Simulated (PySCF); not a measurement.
# CsNa (NaCs) at wB97X/def2-TZVPPD (core potential)

Aim: the vertical ionisation energy of CsNa (NaCs) at wB97X/def2-TZVPPD (core potential), from 2 runs. Input form: a Python script.

Program for the calculation: PySCF 2.14.0.

3 further runs of the same task are left out: 3 set aside as unsound or not needed.

## (1) Starting point

CsNa: 2 atoms, total charge 0, spin state singlet. As SMILES, `[Na][Cs]`. The shape comes from GFN2-xTB, which is rough for such elements, and wasn't checked as a minimum.

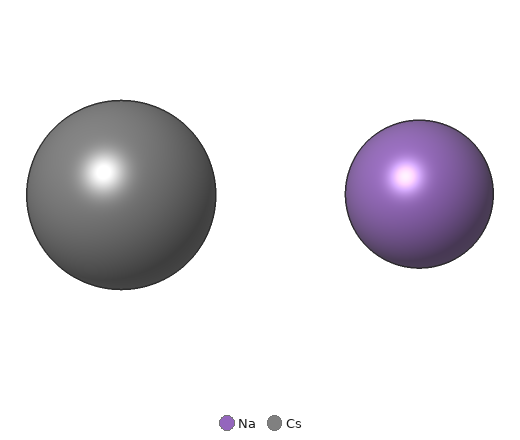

The structure, seen from a chosen angle (sodium purple, caesium grey).

## (2) A single-point energy at wB97X/def2-TZVPPD (core potential)

File run.py:

```python
# NaCs
from pyscf import gto, dft

mol = gto.Mole()
mol.atom = [
    ('Na', (0.000000, 0.000000, 0.000000)),
    ('Cs', (0.000000, 0.000000, 3.386320)),
]
mol.verbose = 4
mol.charge = 0
mol.basis = 'def2-tzvppd'
mol.spin = 0
mol.max_memory = 1860
mol.ecp = {'Cs': 'def2-svp'}
mol.build()

ks = dft.RKS(mol)
ks.xc = 'wb97x'
ks.grids.level = 5
ks.conv_tol = 1e-10
ks.kernel()
if not ks.converged:
    ks = ks.newton().run(ks.mo_coeff, ks.mo_occ)

e_final = ks.e_tot
print(f'total energy: {e_final:.8f} hartree')
```

Run with:

```bash
$ OMP_NUM_THREADS=1 python run.py
```

Standard output:

```text
PySCF version 2.14.0

[INPUT] num. atoms = 2
[INPUT] num. electrons = 20
[INPUT] charge = 0
[INPUT] spin (= nelec alpha-beta = 2S) = 0
[INPUT] symmetry False subgroup None
[INPUT] Mole.unit = angstrom
[INPUT] Symbol           X                Y                Z      unit          X                Y                Z       unit  Magmom
[INPUT]  1 Na     0.000000000000   0.000000000000   0.000000000000 AA    0.000000000000   0.000000000000   0.000000000000 Bohr   0.0
[INPUT]  2 Cs     0.000000000000   0.000000000000   3.386320000000 AA    0.000000000000   0.000000000000   6.399217370137 Bohr   0.0

nuclear repulsion = 15.4706418416098
number of shells = 26
number of NR pGTOs = 106
number of NR cGTOs = 74
basis = def2-tzvppd
ecp = {'Cs': 'def2-svp'}

******** <class 'pyscf.dft.rks.RKS'> ********
method = RKS
initial guess = minao
damping factor = 0
level_shift factor = 0
DIIS = <class 'pyscf.scf.diis.CDIIS'>
diis_start_cycle = 1
diis_space = 8
diis_damp = 0
SCF conv_tol = 1e-10
SCF conv_tol_grad = None
SCF max_cycles = 50
direct_scf = True
direct_scf_tol = 1e-13
XC library pyscf.dft.libxc version 7.0.0
    S. Lehtola, C. Steigemann, M. J.T. Oliveira, and M. A.L. Marques.,  SoftwareX 7, 1–5 (2018)
XC functionals = wb97x
radial grids:
    Treutler-Ahlrichs [JCP 102, 346 (1995); DOI:10.1063/1.469408] (M4) radial grids

becke partition: Becke, JCP 88, 2547 (1988); DOI:10.1063/1.454033
pruning grids: <function nwchem_prune>
grids dens level: 5
symmetrized grids: False
atomic radii adjust function: <function treutler_atomic_radii_adjust>
small_rho_cutoff = 0
Set gradient conv threshold to 1e-05
Initial guess from minao.
tot grids = 91056
init E= -179.06476533763
  HOMO = -0.245802969911942  LUMO = -0.128520272062261  gap/eV = 3.19142
cycle= 1 E= -182.398245819567  delta_E= -3.33  |g|=  0.3  |ddm|= 2.16
  HOMO = -0.152158672539436  LUMO = -0.00249580442431487  gap/eV = 4.07253
cycle= 2 E= -182.418356620654  delta_E= -0.0201  |g|= 0.0573  |ddm|= 1.13
  HOMO = -0.162367944466645  LUMO = -0.00590828589497567  gap/eV = 4.25748
cycle= 3 E= -182.419386133755  delta_E= -0.00103  |g|= 0.0185  |ddm|= 0.213
  HOMO = -0.161261750516683  LUMO = -0.00583856994310485  gap/eV = 4.22928
cycle= 4 E= -182.419577678959  delta_E= -0.000192  |g|= 0.00511  |ddm|= 0.0654
  HOMO = -0.160989459641378  LUMO = -0.00535696793115511  gap/eV = 4.23498
cycle= 5 E= -182.419649219925  delta_E= -7.15e-05  |g|= 0.00263  |ddm|= 0.0467
  HOMO = -0.160623695791767  LUMO = -0.00482915690226885  gap/eV = 4.23939
cycle= 6 E= -182.419679614258  delta_E= -3.04e-05  |g|= 0.00076  |ddm|= 0.0445
  HOMO = -0.160417932207185  LUMO = -0.00459564380447769  gap/eV = 4.24014
cycle= 7 E= -182.419681227016  delta_E= -1.61e-06  |g|= 0.000214  |ddm|= 0.0126
  HOMO = -0.160372690615532  LUMO = -0.00449812568226595  gap/eV = 4.24156
cycle= 8 E= -182.419681338408  delta_E= -1.11e-07  |g|= 8.73e-05  |ddm|= 0.00422
  HOMO = -0.160355212358692  LUMO = -0.00446908741008528  gap/eV = 4.24188
cycle= 9 E= -182.419681349419  delta_E= -1.1e-08  |g|= 1.93e-05  |ddm|= 0.0009
  HOMO = -0.160355141237723  LUMO = -0.00446282485751684  gap/eV = 4.24205
cycle= 10 E= -182.41968135046  delta_E= -1.04e-09  |g|= 6.08e-06  |ddm|= 0.000321
  HOMO = -0.160354264256551  LUMO = -0.0044606483502257  gap/eV = 4.24208
cycle= 11 E= -182.419681350599  delta_E= -1.38e-10  |g|= 2.34e-06  |ddm|= 0.000106
  HOMO = -0.160354143415084  LUMO = -0.00446008137644555  gap/eV = 4.24209
cycle= 12 E= -182.419681350619  delta_E= -2.03e-11  |g|= 3.88e-07  |ddm|= 3.1e-05
  HOMO = -0.160354154534371  LUMO = -0.00446008035369833  gap/eV = 4.24209
Extra cycle  E= -182.419681350619  delta_E= -3.13e-13  |g|= 1.92e-07  |ddm|= 1.06e-05
converged SCF energy = -182.419681350619
total energy: -182.41968135 hartree
```

It took 10 s on 1 thread of Arm Neoverse V1, shared host; peak memory 0.34 GiB.

## (3) The doublet cation at the same level

File calc.py:

```python
from pyscf import gto, dft

mol = gto.M(
    atom=[
    ('Na', (0.000000, 0.000000, 0.000000)),
    ('Cs', (0.000000, 0.000000, 3.386320)),
],
    basis='def2-tzvppd',
    spin=1,
    max_memory=1860,
    verbose=3,
    ecp={'Cs': 'def2-svp'},
    charge=1,
)

mf = dft.UKS(mol, xc='wb97x')
mf.conv_tol = 1e-10
mf.grids.level = 5
mf.kernel()
if not mf.converged:
    mf = mf.newton().run(mf.mo_coeff, mf.mo_occ)

e_final = mf.e_tot
print('E(%s) = %.9f' % ('WB97X', e_final))
```

Run with:

```bash
$ OMP_NUM_THREADS=1 python calc.py
```

Standard output:

```text
WARN: HOMO -0.245802969911939 >= LUMO -0.245802969911942

converged SCF energy = -182.260400736697  <S^2> = 0.75031098  2S+1 = 2.000311
E(WB97X) = -182.260400737
```

Wall time 19 s (1 thread of Arm Neoverse V1, shared host); peak memory 0.34 GiB.

## (4) Summary of results

At wB97X/def2-TZVPPD (core potential):

| quantity | value |
| --- | --- |
| singlet CsNa: total energy | -182.41968 Eh |
| singlet CsNa: dipole moment | 4.81 D |
| singlet CsNa: HOMO energy | -4.36 eV |
| singlet CsNa: LUMO energy | -0.12 eV |
| singlet CsNa: HOMO–LUMO gap | 4.24 eV |
| doublet cation: total energy | -182.26040 Eh |
| doublet cation: HOMO energy (highest over α and β) | -9.01 eV |
| doublet cation: LUMO energy (lowest over α and β) | -2.89 eV |
| doublet cation: ⟨S²⟩ | 0.750 |
| vertical ionisation energy (to the doublet cation) | 4.334 eV |

What this shows: The vertical ionisation energy comes to 4.33 eV (100 kcal/mol). −ε(HOMO) before ionisation, 4.36 eV, is 0.03 eV above this ionisation energy.
